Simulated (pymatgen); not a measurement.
# X-ray and neutron powder patterns of Cs₂SbF₅

Cs₂SbF₅, orthorhombic, space group Cmcm (No. 63), a = 6.636 Å, b = 14.200 Å and c = 7.160 Å (computed by DFT). The two patterns below are simulations from the same structure, for X-rays of 0.4959 Å and neutrons of 2.0775 Å (without magnetic scattering). The axis Q = 4π sin θ/λ doesn’t depend on the wavelength, so lines of the same planes stand at the same place.

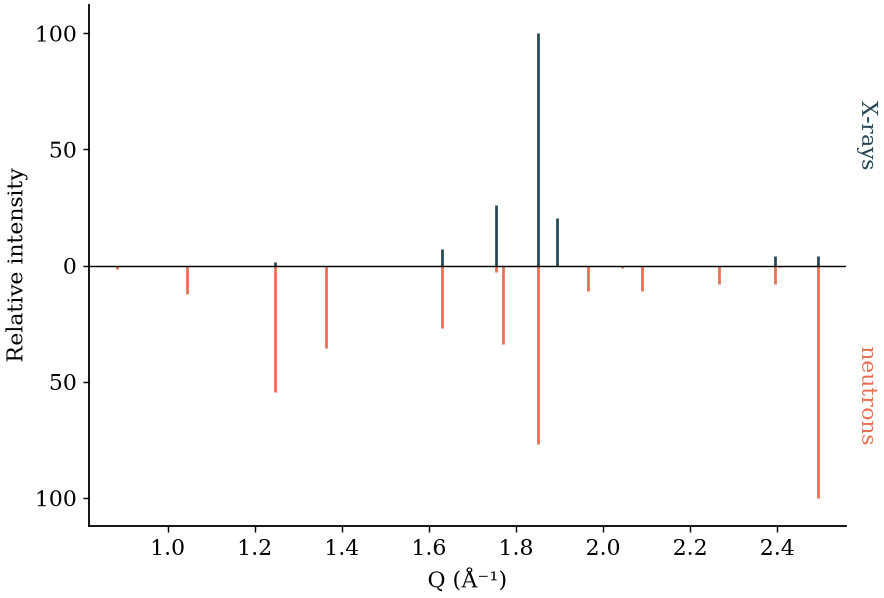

In the range that both cover, (131) (d = 3.393 Å) is the strongest line with X-rays and (042) (d = 2.521 Å) with neutrons. (042) goes from 4 % with X-rays to 100 % with neutrons. X-rays scatter from electrons, so Cs with 55 of them outweighs F with 9, and the atoms' scattering falls off towards high Q. Neutrons scatter from nuclei, without such a fall-off, and with scattering lengths that have nothing to do with the number of electrons: 5.4 fm for Cs, 5.6 fm for Sb and 5.7 fm for F. Both patterns are scaled to their strongest line in the range shown; lines under about 0.5 % are missing. The structure is taken as given: this run doesn't tell whether it is the form that the compound takes at room conditions.

Run times and hardware (pymatgen, Cs2SbF5), all on 1 thread of Arm Neoverse N1, shared host:

| run | wall time |
| --- | --- |
| X-ray powder pattern | 2.7 s |
| neutron powder pattern | 2.8 s |
